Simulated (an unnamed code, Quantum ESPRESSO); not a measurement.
# GdS (Fm-3m): what a setting does to the phonons, part 3 of 4

Which settings are enough for the phonons of GdS (Fm-3m)?

Quantum ESPRESSO 7.5; DFT PBEsol, scalar-relativistic, plane waves, PseudoDojo norm-conserving, 4f in core pseudopotentials.

So far. Step 16 (Linear response at Γ, ecutrho 264 Ry): The highest optical mode lies at 282.0 cm⁻¹, +0.1 from the run before. The relaxed cell has a = 5.504 Å (conventional setting).

### 17. Self-consistent run for the response, ecutrho 352 Ry

scf.in reads:

```
 &control
    calculation='scf',
    prefix='x',
    outdir='./tmp',
    pseudo_dir='./pseudo',
    tprnfor=.true.,
    tstress=.true.,
 /
 &system
    ibrav=2,
    celldm(1)=10.40181137,
    nat=2,
    ntyp=2,
    ecutwfc=44.0,
    ecutrho=352.0,
    input_dft='pbesol',
    occupations='smearing',
    smearing='mv',
    degauss=0.02,
 /
 &electrons
    conv_thr=1.0d-12,
    mixing_beta=0.7,
    electron_maxstep=100,
 /
ATOMIC_SPECIES
 Gd    157.2500  Gd.upf
 S      32.0600  S.upf
ATOMIC_POSITIONS crystal
 Gd     0.000000000   0.000000000   0.000000000
 S      0.500000000   0.500000000   0.500000000
K_POINTS automatic
 12 12 12 0 0 0
```

Started as:

```
$ OMP_NUM_THREADS=1 mpirun -n 4 pw.x -nk 4 -in scf.in > scf.out
```

Output:

```text
[banners, grids, parts of the stress and lines that vanish by symmetry left out]
[banner, memory and clock lines left out]
Program PWSCF v.7.5

[...]
Exchange-correlation= PBESOL
                           (   1   4  10   8   0   0   0)
[...]
kinetic-energy cutoff     =      44.0000  Ry
     charge density cutoff     =     352.0000  Ry
     scf convergence threshold =      1.0E-12
[...]
Exchange-correlation= PBESOL
                           (   1   4  10   8   0   0   0)
[...]
48 Sym. Ops., with inversion, found
[...]
number of k points=    72  Marzari-Vanderbilt smearing, width (Ry)=  0.0200
[...]
c_bands:  1 eigenvalues not converged
     c_bands:  1 eigenvalues not converged
[...]
End of self-consistent calculation
[...]
the Fermi energy is    12.8375 ev
!    total energy              =    -105.37630929 Ry
[...]
convergence has been achieved in  19 iterations
[...]
atom    1 type  1   force =     0.00000000    0.00000000   -0.00000000
     atom    2 type  2   force =    -0.00000000   -0.00000000   -0.00000000
     Total force =     0.000000     Total SCF correction =     0.000000
[...]
total   stress  (Ry/bohr**3)                   (kbar)     P=       -1.54
[...]
XML data file, charge density, pseudopotentials, collected wavefunctions
```

Hardware: 4 MPI ranks of Arm Neoverse V2, shared host.

### 18. Zone-centre response, ecutrho 352 Ry

It starts from a fresh copy of the ground state of step 17.

ph.in reads:

```
phonons
 &inputph
    prefix='x',
    outdir='./tmp',
    fildyn='s.dyn',
    tr2_ph=1.0d-18,
    alpha_mix(1)=0.4,
    nmix_ph=8,
 /
0.000000000 0.000000000 0.000000000
```

Started as:

```
$ OMP_NUM_THREADS=1 mpirun -n 4 ph.x -nk 4 -in ph.in > ph.out
```

Output:

```text
[banners, grids, parts of the stress and lines that vanish by symmetry left out]
[banner, memory and clock lines left out]
Program PHONON v.7.5

[...]
Exchange-correlation= PBESOL
                           (   1   4  10   8   0   0   0)
[...]
kinetic-energy cut-off    =      44.0000  Ry
     charge density cut-off    =     352.0000  Ry
     convergence threshold     =      1.0E-18
[...]
Exchange-correlation= PBESOL
                           (   1   4  10   8   0   0   0)
[...]
q = (   0.0000000   0.0000000   0.0000000 )
     49 Sym.Ops. (with q -> -q+G )
     G cutoff =  964.7191  (  31283 G-vectors)     FFT grid: ( 45, 45, 45)
     G cutoff =  482.3595  (  11017 G-vectors)  smooth grid: ( 32, 32, 32)
     number of k points=    72  Marzari-Vanderbilt smearing, width (Ry)=  0.0200
[...]
Mode symmetry, O_h (m-3m)  point group:
[...]
Representation #   1 modes #   1   2   3
[...]
End of self-consistent calculation
     Convergence has been achieved
     Representation #   2 modes #   4   5   6
[...]
End of self-consistent calculation
     Convergence has been achieved
[...]
q = (    0.000000000   0.000000000   0.000000000 )
[...]
freq (    1) =      -0.060694 [THz] =      -2.024549 [cm-1]
     freq (    2) =      -0.060694 [THz] =      -2.024549 [cm-1]
     freq (    3) =      -0.060694 [THz] =      -2.024549 [cm-1]
     freq (    4) =       8.457122 [THz] =     282.099225 [cm-1]
     freq (    5) =       8.457122 [THz] =     282.099225 [cm-1]
     freq (    6) =       8.457122 [THz] =     282.099225 [cm-1]
[...]
Mode symmetry, O_h (m-3m)  point group:
     freq (   1-   3) =         -2.0  [cm-1]   --> T_1u G_15  G_4- I
     freq (   4-   6) =        282.1  [cm-1]   --> T_1u G_15  G_4- I
```

Hardware: 4 MPI ranks.

The highest optical mode lies at 282.1 cm⁻¹, +0.1 from the run before.

### 19. Ground state, ecutrho 440 Ry

Changes to scf.in since step 17:

```diff
@@ -14,3 +14,3 @@
     ecutwfc=44.0,
-    ecutrho=352.0,
+    ecutrho=440.0,
     input_dft='pbesol',
```

Started as:

```
$ OMP_NUM_THREADS=1 mpirun -n 4 pw.x -nk 4 -in scf.in > scf.out
```

Output:

```text
[banners, grids, parts of the stress and lines that vanish by symmetry left out]
[banner, memory and clock lines left out]
Program PWSCF v.7.5

[...]
Exchange-correlation= PBESOL
                           (   1   4  10   8   0   0   0)
[...]
kinetic-energy cutoff     =      44.0000  Ry
     charge density cutoff     =     440.0000  Ry
     scf convergence threshold =      1.0E-12
[...]
Exchange-correlation= PBESOL
                           (   1   4  10   8   0   0   0)
[...]
48 Sym. Ops., with inversion, found
[...]
number of k points=    72  Marzari-Vanderbilt smearing, width (Ry)=  0.0200
[...]
c_bands:  1 eigenvalues not converged
     c_bands:  1 eigenvalues not converged
[...]
End of self-consistent calculation
[...]
the Fermi energy is    12.8375 ev
!    total energy              =    -105.37630929 Ry
[...]
convergence has been achieved in  19 iterations
[...]
atom    1 type  1   force =    -0.00000000   -0.00000000   -0.00000000
     atom    2 type  2   force =     0.00000000    0.00000000    0.00000000
     Total force =     0.000000     Total SCF correction =     0.000000
[...]
total   stress  (Ry/bohr**3)                   (kbar)     P=       -1.54
[...]
XML data file, charge density, pseudopotentials, collected wavefunctions
```

### 20. Zone-centre response, ecutrho 440 Ry

It starts from a fresh copy of the ground state of step 19.

ph.in is that of step 18.

Started as:

```
$ OMP_NUM_THREADS=1 mpirun -n 4 ph.x -nk 4 -in ph.in > ph.out
```

Output:

```text
[banners, grids, parts of the stress and lines that vanish by symmetry left out]
[banner, memory and clock lines left out]
Program PHONON v.7.5

[...]
Exchange-correlation= PBESOL
                           (   1   4  10   8   0   0   0)
[...]
kinetic-energy cut-off    =      44.0000  Ry
     charge density cut-off    =     440.0000  Ry
     convergence threshold     =      1.0E-18
[...]
Exchange-correlation= PBESOL
                           (   1   4  10   8   0   0   0)
[...]
q = (   0.0000000   0.0000000   0.0000000 )
     49 Sym.Ops. (with q -> -q+G )
     G cutoff = 1205.8989  (  43895 G-vectors)     FFT grid: ( 50, 50, 50)
     G cutoff =  482.3595  (  11017 G-vectors)  smooth grid: ( 32, 32, 32)
     number of k points=    72  Marzari-Vanderbilt smearing, width (Ry)=  0.0200
[...]
Mode symmetry, O_h (m-3m)  point group:
[...]
Representation #   1 modes #   1   2   3
[...]
End of self-consistent calculation
     Convergence has been achieved
     Representation #   2 modes #   4   5   6
[...]
End of self-consistent calculation
     Convergence has been achieved
[...]
q = (    0.000000000   0.000000000   0.000000000 )
[...]
freq (    1) =      -0.093378 [THz] =      -3.114751 [cm-1]
     freq (    2) =      -0.093378 [THz] =      -3.114751 [cm-1]
     freq (    3) =      -0.093378 [THz] =      -3.114751 [cm-1]
     freq (    4) =       8.455328 [THz] =     282.039386 [cm-1]
     freq (    5) =       8.455328 [THz] =     282.039386 [cm-1]
     freq (    6) =       8.455328 [THz] =     282.039386 [cm-1]
[...]
Mode symmetry, O_h (m-3m)  point group:
     freq (   1-   3) =         -3.1  [cm-1]   --> T_1u G_15  G_4- I
     freq (   4-   6) =        282.0  [cm-1]   --> T_1u G_15  G_4- I
```

Hardware: 4 MPI ranks.

The highest optical mode lies at 282.0 cm⁻¹, -0.1 from the run before.

### 21. Ground state, ecutrho 528 Ry

Changes to scf.in since step 19:

```diff
@@ -14,3 +14,3 @@
     ecutwfc=44.0,
-    ecutrho=440.0,
+    ecutrho=528.0,
     input_dft='pbesol',
```

Started as:

```
$ OMP_NUM_THREADS=1 mpirun -n 4 pw.x -nk 4 -in scf.in > scf.out
```

Output:

```text
[banners, grids, parts of the stress and lines that vanish by symmetry left out]
[banner, memory and clock lines left out]
Program PWSCF v.7.5

[...]
Exchange-correlation= PBESOL
                           (   1   4  10   8   0   0   0)
[...]
kinetic-energy cutoff     =      44.0000  Ry
     charge density cutoff     =     528.0000  Ry
     scf convergence threshold =      1.0E-12
[...]
Exchange-correlation= PBESOL
                           (   1   4  10   8   0   0   0)
[...]
48 Sym. Ops., with inversion, found
[...]
number of k points=    72  Marzari-Vanderbilt smearing, width (Ry)=  0.0200
[...]
c_bands:  1 eigenvalues not converged
     c_bands:  1 eigenvalues not converged
[...]
End of self-consistent calculation
[...]
the Fermi energy is    12.8375 ev
!    total energy              =    -105.37630929 Ry
[...]
convergence has been achieved in  14 iterations
[...]
atom    1 type  1   force =     0.00000000    0.00000000   -0.00000000
     atom    2 type  2   force =     0.00000000    0.00000000    0.00000000
     Total force =     0.000000     Total SCF correction =     0.000000
[...]
total   stress  (Ry/bohr**3)                   (kbar)     P=       -1.54
[...]
XML data file, charge density, pseudopotentials, collected wavefunctions
```

### 22. Linear response at Γ, ecutrho 528 Ry

It starts from a fresh copy of the ground state of step 21.

ph.in is that of step 20.

Started as:

```
$ OMP_NUM_THREADS=1 mpirun -n 4 ph.x -nk 4 -in ph.in > ph.out
```

Output:

```text
[banners, grids, parts of the stress and lines that vanish by symmetry left out]
[banner, memory and clock lines left out]
Program PHONON v.7.5

[...]
Exchange-correlation= PBESOL
                           (   1   4  10   8   0   0   0)
[...]
kinetic-energy cut-off    =      44.0000  Ry
     charge density cut-off    =     528.0000  Ry
     convergence threshold     =      1.0E-18
[...]
Exchange-correlation= PBESOL
                           (   1   4  10   8   0   0   0)
[...]
q = (   0.0000000   0.0000000   0.0000000 )
     49 Sym.Ops. (with q -> -q+G )
     G cutoff = 1447.0786  (  57439 G-vectors)     FFT grid: ( 54, 54, 54)
     G cutoff =  482.3595  (  11017 G-vectors)  smooth grid: ( 32, 32, 32)
     number of k points=    72  Marzari-Vanderbilt smearing, width (Ry)=  0.0200
[...]
Mode symmetry, O_h (m-3m)  point group:
[...]
Representation #   1 modes #   1   2   3
[...]
End of self-consistent calculation
     Convergence has been achieved
     Representation #   2 modes #   4   5   6
[...]
End of self-consistent calculation
     Convergence has been achieved
[...]
q = (    0.000000000   0.000000000   0.000000000 )
[...]
freq (    1) =      -0.076703 [THz] =      -2.558553 [cm-1]
     freq (    2) =      -0.076703 [THz] =      -2.558553 [cm-1]
     freq (    3) =      -0.076703 [THz] =      -2.558553 [cm-1]
     freq (    4) =       8.455683 [THz] =     282.051221 [cm-1]
     freq (    5) =       8.455683 [THz] =     282.051221 [cm-1]
     freq (    6) =       8.455683 [THz] =     282.051221 [cm-1]
[...]
Mode symmetry, O_h (m-3m)  point group:
     freq (   1-   3) =         -2.6  [cm-1]   --> T_1u G_15  G_4- I
     freq (   4-   6) =        282.1  [cm-1]   --> T_1u G_15  G_4- I
```

The highest optical mode lies at 282.1 cm⁻¹, +0.0 from the run before.

### 23. The series together: ecutrho/ecutwfc

No sum rule. Series, by row:

```
ecutrho/ecutwfc  mode 1 (cm⁻¹)  mode 2 (cm⁻¹)  mode 3 (cm⁻¹)  mode 4 (cm⁻¹)  mode 5 (cm⁻¹)  mode 6 (cm⁻¹)  pressure (GPa)
              4          -6.25          -6.25          -6.25          281.9          281.9          281.9           -0.15
              6          -4.45          -4.45          -4.45            282            282            282           -0.15
              8          -2.02          -2.02          -2.02          282.1          282.1          282.1           -0.15
             10          -3.11          -3.11          -3.11            282            282            282           -0.15
             12          -2.56          -2.56          -2.56          282.1          282.1          282.1           -0.15
```

Shifts of the modes along the series. The frequency less that of the tightest run, optical mode 1 by ecutrho/ecutwfc:

```csv
ecutrho/ecutwfc,"frequency less that of the tightest run, optical mode 1 (cm⁻¹)"
4.00,-0.18
6.00,-0.07
8.00,0.05
10.00,-0.01
12.00,0
```

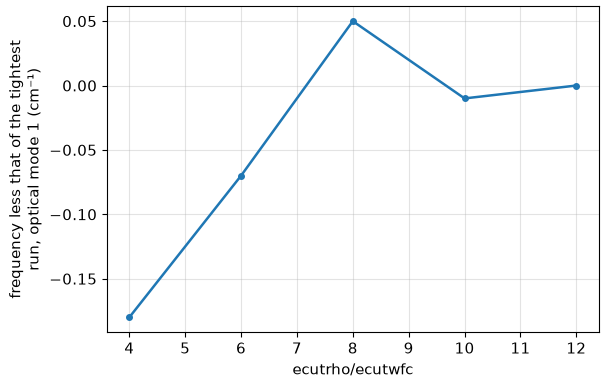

Frequency less that of the tightest run, optical mode 1, plotted against ecutrho/ecutwfc.

The optical modes lie up to 0.2 cm⁻¹ from the reference run of the series, and 0.01 cm⁻¹ in the run next to it. These are the frequencies of ph.x before the sum rule.

(Continued in part 4 of 4.)

[Host names and launcher messages were left out of these logs when they were recorded.]

[Logs are printed without paths, hosts, clocks, repeated set-up lines and the standing remarks that a program may print on its own settings, such as how far it seeks lower states.]

[Hosts, paths, dates, database ids (printed as entryN), source tags and the programs' standing remarks are cut or masked in the printed files.]
